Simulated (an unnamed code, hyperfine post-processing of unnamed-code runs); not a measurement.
# 7Li NMR of paramagnetic LiMnPO4, part 2 of 2

Wanted: contact shifts and dipolar anisotropies of 7Li, 31P and 17O in paramagnetic LiMnPO4 at 340 K.

DFT, PBEsol+U, plane-wave PAW, default files, collinear spin, scalar-relativistic.

So far: The structure; Saturated spin state.

## (3) Reversing single moments

Above the ordering point the moments are not free: their couplings set the Weiss constant, which scales every shift. Reversing one ion measures these couplings, and shows at once how much of each shift that ion sends.

Input file input.yaml:

```yaml
crystal:
  lattice:
    - [6.3247580004, 0.0, 0.0]
    - [0.0, 5.630592, 0.0]
    - [-0.0001997867, 0.0, 8.4993559982]
  atoms:
    - { symbol: Mn, position: [0.5008238827, 0.75, 0.2496596876], spin: -4.2 }
    - { symbol: Mn, position: [0.4991761173, 0.25, 0.7503403124], spin: 4.2 }
    - { symbol: Mn, position: [0.9989912479, 0.25, 0.7496852818], spin: 4.2 }
    - { symbol: Mn, position: [0.0010087521, 0.75, 0.2503147182], spin: 4.2 }
    - { symbol: P, position: [0.7513077452, 0.25, 0.3974197226] }
    - { symbol: P, position: [0.748531503, 0.75, 0.8974020353] }
    - { symbol: P, position: [0.251468497, 0.25, 0.1025979647] }
    - { symbol: P, position: [0.2486922548, 0.75, 0.6025802774] }
    - { symbol: O, position: [0.7491436801, 0.5282747042, 0.7835621419] }
    - { symbol: O, position: [0.7491436801, 0.9717252958, 0.7835621419] }
    - { symbol: O, position: [0.7507117568, 0.0282543385, 0.2835601574] }
    - { symbol: O, position: [0.7507117568, 0.4717456615, 0.2835601574] }
    - { symbol: O, position: [0.2492882432, 0.5282543385, 0.7164398426] }
    - { symbol: O, position: [0.2492882432, 0.9717456615, 0.7164398426] }
    - { symbol: O, position: [0.2508563199, 0.4717252958, 0.2164378581] }
    - { symbol: O, position: [0.2508563199, 0.0282747042, 0.2164378581] }
    - { symbol: O, position: [0.5469019345, 0.75, 0.9982710048] }
    - { symbol: O, position: [0.9529511556, 0.25, 0.4983519795] }
    - { symbol: O, position: [0.0470488444, 0.75, 0.5016480205] }
    - { symbol: O, position: [0.4530980655, 0.25, 0.0017289952] }
    - { symbol: O, position: [0.5504508314, 0.25, 0.4993578354] }
    - { symbol: O, position: [0.9493206715, 0.75, 0.9993596338] }
    - { symbol: O, position: [0.0506793285, 0.25, 0.0006403662] }
    - { symbol: O, position: [0.4495491686, 0.75, 0.5006421646] }
    - { symbol: Li, position: [0.7517320904, 0.25, 0.0860665348] }
    - { symbol: Li, position: [0.7479587002, 0.75, 0.5860084918] }
    - { symbol: Li, position: [0.2520412998, 0.25, 0.4139915082] }
    - { symbol: Li, position: [0.2482679096, 0.75, 0.9139334652] }
magnetization:
  spin_polarized: true
kpoints:
  mp_grid: { grid: [4, 4, 3] }
scf:
  lower_state_search: "off"
  occupations: { method: fermi_dirac, width: 0.02 }
hamiltonian:
  xc: pbesol
  hubbard: [{ species: Mn, l: d, u_eff: 3.9 }]
output:
  efg:
    contact_densities: true
    quadrupole_moments_barn: { Mn: 0.33, O: -0.02558, Li: -0.0401 }
  forces: false
```

Command:

```sh
> dft run input.yaml --threads 4 --pin off --max-ram 16384MiB --backend cpu --events-out ev --progress --plain --runs-dir out
```

What it wrote:

```text
[a pick of lines, long numbers rounded; other set-up, energy and force rows are left out]
[...]
atom   1  Mn V_zz =    -2.637262   η = 0.7440   by run symmetry: allowed   C_q = -21.0437 MHz
[...]
atom   2  Mn V_zz =    -2.586915   η = 0.7421   by run symmetry: allowed   C_q = -20.6419 MHz
[...]
atom   3  Mn V_zz =    -2.601384   η = 0.7318   by run symmetry: allowed   C_q = -20.7574 MHz
[...]
atom   4  Mn V_zz =    -2.656540   η = 0.7319   by run symmetry: allowed   C_q = -21.1975 MHz
[...]
atom   5  P  V_zz =    -1.396269   η = 0.7552   by run symmetry: allowed
[...]
atom   6  P  V_zz =    -1.395876   η = 0.7569   by run symmetry: allowed
[...]
atom   7  P  V_zz =    -1.403185   η = 0.7540   by run symmetry: allowed
[...]
atom   8  P  V_zz =    -1.389630   η = 0.7572   by run symmetry: allowed
[...]
atom   9  O  V_zz =    +9.144931   η = 0.0906   by run symmetry: allowed   C_q = -5.6563 MHz
[...]
atom  14  O  V_zz =    +9.148357   η = 0.0912   by run symmetry: allowed   C_q = -5.6585 MHz
[...]
atom  15  O  V_zz =    +9.150657   η = 0.0938   by run symmetry: allowed   C_q = -5.6599 MHz
[...]
atom  16  O  V_zz =    +9.150657   η = 0.0938   by run symmetry: allowed   C_q = -5.6599 MHz
[...]
atom  21  O  V_zz =    +9.189242   η = 0.3957   by run symmetry: allowed   C_q = -5.6837 MHz
[...]
atom  22  O  V_zz =    +9.186958   η = 0.3953   by run symmetry: allowed   C_q = -5.6823 MHz
[...]
atom  23  O  V_zz =    +9.186634   η = 0.3957   by run symmetry: allowed   C_q = -5.6821 MHz
[...]
atom  24  O  V_zz =    +9.192429   η = 0.3966   by run symmetry: allowed   C_q = -5.6857 MHz
[...]
atom  25  Li V_zz =    -0.197853   η = 0.0838   by run symmetry: allowed   C_q = +0.1918 MHz
[...]
atom  26  Li V_zz =    -0.198071   η = 0.0842   by run symmetry: allowed   C_q = +0.1921 MHz
[...]
atom  27  Li V_zz =    -0.198127   η = 0.0851   by run symmetry: allowed   C_q = +0.1921 MHz
[...]
atom  28  Li V_zz =    -0.197796   η = 0.0828   by run symmetry: allowed   C_q = +0.1918 MHz
[...]
Occupation matrices written to <dir>
```

Elapsed: 82 s, on 4 threads of Arm Neoverse V1, shared host; peak memory 2.1 GiB; 5.4 min of CPU time.

The parallel state has -28236.5654 eV at zero smearing. Each flip reverses one ion with all its periodic images. It gives an energy and, by half the change of the contact field, the share of that set of ions in each shift at 340 K (ppm; atoms of one site can get unlike shares):

```
atom reversed  energy (eV)  change (meV)                     Li                          P                       O(1)                     O(2)                     O(3)
          Mn1  -28236.5965         -31.1  -16 / -13 / 7.3 / 7.4  3660 / 3760 / 5130 / 5190  523 / 527 / 13800 / 13900  -29 / 5.2 / 901 / 12500  -28 / 8.5 / 899 / 12600
          Mn3  -28236.5965         -31.1  -16 / -13 / 7.1 / 7.5  3660 / 3770 / 5110 / 5190  523 / 527 / 13800 / 13900  -29 / 5.3 / 900 / 12500  -28 / 8.9 / 896 / 12600
```

In mean-field theory Θ = ΔE (S + 1) / (6 S k_B), as a plain mean over the flips, not weighted by how often each ion occurs: Θ = -84 K. Couplings between an ion and its own images are missing, but in this cell they lie beyond the nearest magnetic neighbours. Θ = 0 is used for the shifts.

## (4) The ladder of functionals

Spin transfer to the ligands hangs on how far the functional delocalises the open shell, so other levels show how much the fields depend on it.

Contact fields (T) with all moments parallel; times on 4 threads of Arm Neoverse V1, shared host. Each level takes the cutoff that its files ask for.

```
              level  moment (μB)   time        Li     P  O(1)  O(2)  O(3)
PBEsol +U Mn 3.9 eV        20.00   64 s  -0.00321  3.84  6.25  2.90  2.93
r2SCAN +U Mn 2.5 eV        20.00  2 min   -0.0174  3.95  7.48  3.53  3.57
     LDA +U Mn 5 eV        20.00   61 s  -0.00503  3.42  5.57  2.54  2.57
```

## (5) From fields to shifts

The shift is δ = B · g μB (S + 1) / (3 k_B (T − Θ)) with g = 2; at 340 K and Θ = 0 K one tesla gives 4610 ppm. The anisotropy is a sum over point dipoles on the Mn ions, scaled alike; on atoms bound to Mn, spin in their own p shell adds an anisotropy that this leaves out.

```
site  nucleus  δ_iso (ppm)  with the calculated Θ  reduced anisotropy (ppm)  asymmetry
  Li      7Li          -15                    -12                      -792       0.22
   P      31P        17700                  14200                      -812       0.54
O(1)      17O        28800                  23100                     -3520       0.11
O(2)      17O        13300                  10700                      3970       0.05
O(3)      17O        13500                  10800                      3950       0.04
```

The reduced anisotropy is δ_zz − δ_iso, with zz the principal value farthest from δ_iso. The Weiss constant adds its own doubt: exchange couplings from semilocal functionals with a U can miss even their sign, and a Θ lower by 100 K would lower every shift by 23 %.

7Li MAS at 2.35 T (38.9 MHz), 30 kHz, 340 K; contact and dipolar shift alone, no orbital or quadrupolar part; lines under 1.5 % of the strongest are left out. Lines of the NMR spectrum (strongest = 100):

```
position (ppm)      label  intensity
       -1557.7      Li -2        1.6
        -786.2      Li -1        6.5
         -14.8  Li centre        100
         756.6      Li +1        8.6
```

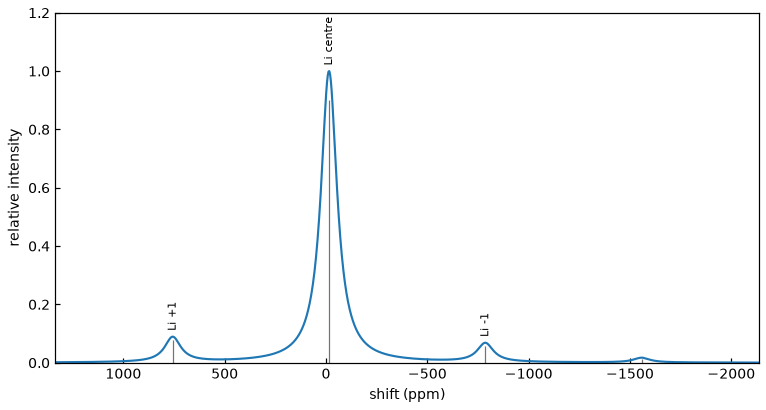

The NMR spectrum, broadened with Lorentzians of width 96 ppm; bars mark the lines.

31P MAS at 2.35 T (40.5 MHz), 30 kHz, 340 K; contact and dipolar shift alone, no orbital or quadrupolar part; lines under 1.5 % of the strongest are left out. Lines of the NMR spectrum (strongest = 100):

```
position (ppm)     label  intensity
       16230.3      P -2        1.9
       16970.3      P -1        8.4
       17710.3  P centre        100
       18450.3      P +1         10
```

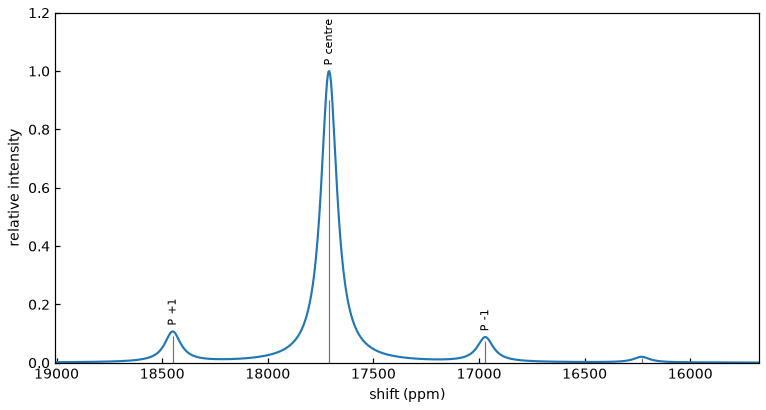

The NMR spectrum, broadened with Lorentzians of width 92 ppm; bars mark the lines.

## (6) Summary of results

```
spin of Mn                                   : 2.50
Weiss constant, mean field (rough, not used) : -84 K
7Li contact shift at 340 K, Θ = 0 K          : -15 ppm
31P contact shift at 340 K, Θ = 0 K          : 17700 ppm
17O contact shift at 340 K, Θ = 0 K          : 28800, 13300, 13500 ppm
```

At 340 K the Mn moments shift 7Li on Li by -15 ppm, 31P on P by 17700 ppm, 17O on O(1) by 28800 ppm, 17O on O(2) by 13300 ppm and 17O on O(3) by 13500 ppm, scaled with a pure Curie law. No measured Weiss constant is at hand, and the one from single flips is too rough to scale with, so the shifts are given for a pure Curie law; each 30 K of Θ would move them by about 9 %. The calculated Θ of -84 K would multiply them by 0.80. Over the levels shown that keep the moment, the field at Li runs from -0.0174 T (r2SCAN +U Mn 2.5 eV) to -0.00321 T (PBEsol +U Mn 3.9 eV). 1 further run of this session (trial settings, or flips that did not finish) is not shown. The shift of Li is negative: the spin density at the nucleus is opposite to the Mn moments, the mark of spin polarisation outweighing delocalisation. All this holds only well above the ordering temperature and the strongest exchange, neither of which is computed. The orbital (chemical) shift and the pseudocontact shift from g anisotropy are not included. For anions bound to the magnetic ion the point-dipole anisotropy lacks the spin in their own p orbitals, and their lines are broad and relax fast. The dipole sum is for a spherical crystallite; bulk susceptibility, which broadens real lines, and quadrupolar couplings are left out.

[Logs are printed without paths, hosts, clocks, repeated set-up lines and the standing remarks that a program may print on its own settings, such as how far it seeks lower states.]

[Hosts, paths, dates, database ids (printed as entryN), source tags and the programs' standing remarks are cut or masked in the printed files.]
